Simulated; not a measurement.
**Ti (Titanium): phonon spectrum**

The task, for Ti (Titanium): relax the cell, relax to small forces and stress and test dynamical stability over the zone.

Program: an electronic-structure code. Level of theory: DFT PBEsol, scalar-relativistic, plane waves, PAW. These are calculated values, not measurements.

**What was measured.**

From “Impact of oxygen ordering on titanium lattice parameters”, 2024, arxiv:2402.07147, for a bulk crystal of Ti at 298 K: lattice constant a 2.9536 ± 0.0001 Å; lattice constant c 4.685 ± 0.0001 Å.

The results are compared with them further down.

## Step 1: The starting structure

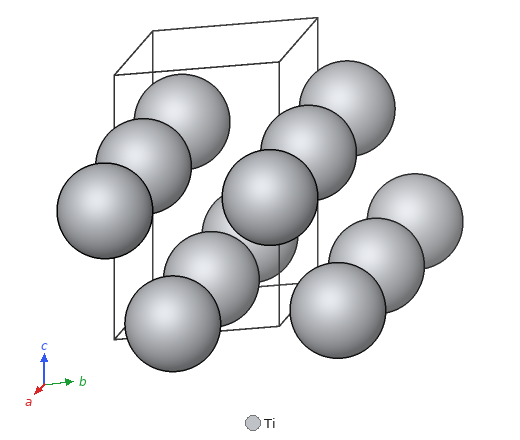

The starting structure, seen slightly off an axis (titanium light grey). 3×2×1 cells are drawn.

As a file:

```cif
data_structure
_symmetry_space_group_name_H-M 'P6_3/mmc'
_symmetry_Int_Tables_number 194
_cell_length_a 2.9500
_cell_length_b 2.9500
_cell_length_c 4.6800
_cell_angle_alpha 90.000
_cell_angle_beta 90.000
_cell_angle_gamma 120.000
_cell_volume 35.27
loop_
_atom_site_label
_atom_site_type_symbol
_atom_site_symmetry_multiplicity
_atom_site_Wyckoff_symbol
_atom_site_fract_x
_atom_site_fract_y
_atom_site_fract_z
_atom_site_occupancy
Ti1 Ti 2 c 0.33333 0.66667 0.25000 1
```

The structure comes from the Crystallography Open Database.

## Step 2: Quick check of gap, pressure and forces

Input file input.yaml:

```yaml
crystal:
  lattice:
    - [2.95, 0.0, 0.0]
    - [-1.475, 2.5547749412, 0.0]
    - [0.0, 0.0, 4.68]
  atoms:
    - { symbol: Ti, position: [0.3333333333, 0.6666666667, 0.25] }
    - { symbol: Ti, position: [0.6666666667, 0.3333333333, 0.75] }
basis:
  ecutwfc: 420
kpoints:
  mp_grid: { grid: [9, 9, 4] }
hamiltonian:
  xc: pbesol
scf:
  occupations: { method: gaussian, width: 0.1 }
output:
  forces: true
  stress: true
  eigenvalues: true
```

On the command line:

```sh
> dft run input.yaml --threads 2 --pin off --max-ram 5120MiB --backend cpu --events-out ev --progress --plain --runs-dir out
```

Output, cut to the lines that bear on the results:

```text
Warning: RAYON_NUM_THREADS=2 ignored (pool sized by the plan → 2); use --threads N
[...]
Pseudopotentials: kind: paw
Pseudopotential: Ti, paw, valence charge 12, recommended cutoff 420 eV (normal), Ti.paw
Functional definition: PBEsol
[...]
Crystal: 2 atoms, lattice volume = 35.271 Å³
Basis set: ecut = 420 eV, 687 PW (Γ), exchange–correlation on 40×40×64 points (8 copies of the dense FFT grid, shifted against one another)
Bands: 16, of which v1, the nominal top of the filled ones, is band 12 counted from 1 (11 counted from 0)
Symmetry: 24 space group operations
Space group: P63/mmc (ITA 194), of the structure as read, at distance tolerance 3.3e-5 Å
k-points: 36 of 324
[...]
SCF converged after 6 iterations
Free energy (F): -4947.772422 eV
[...]
E sigma→0 (E₀):  -4947.768129 eV
Entropy (-TS):   -0.008585 eV (-4.292 meV/atom)
Fermi energy:    12.991824 eV
[...]
--- Forces (eV/Å), atoms counted from 1 ---
  atom   1  Ti     0.00000000    -0.00000000    -0.00000000
  atom   2  Ti     0.00000000    -0.00000000     0.00000000
[...]
--- Stress (GPa, compression-positive) ---
       -5.460310      -0.000000       0.000000
        0.000000      -5.460310      -0.000000
        0.000000      -0.000000      -6.795598
  P = ⅓ Tr σ = -5.9054 GPa (-59.054 kbar)
--- Band table (eV; the first three rows and the last of 36) ---
  k-point 0: bands = ["-43.5919", "-43.4604", "-20.2846", "-19.6607", "-19.6607", "-19.5985", "-19.5632", "-19.5632", "6.8575", "10.3624", "13.7315", "13.7882", "13.7882", "13.8920", "14.2766", "14.2766"]
[...]
```

Wall time 1.3 s (2 threads of an Arm CPU, shared host); peak memory 0.29 GiB.

The probe gives pressure -5.9 GPa, largest force 0.00 eV/Å, gap on this mesh none (metal). The gap decides the next run's mesh: 18×18×10 points.

(Part 1 of 3 ends here.)
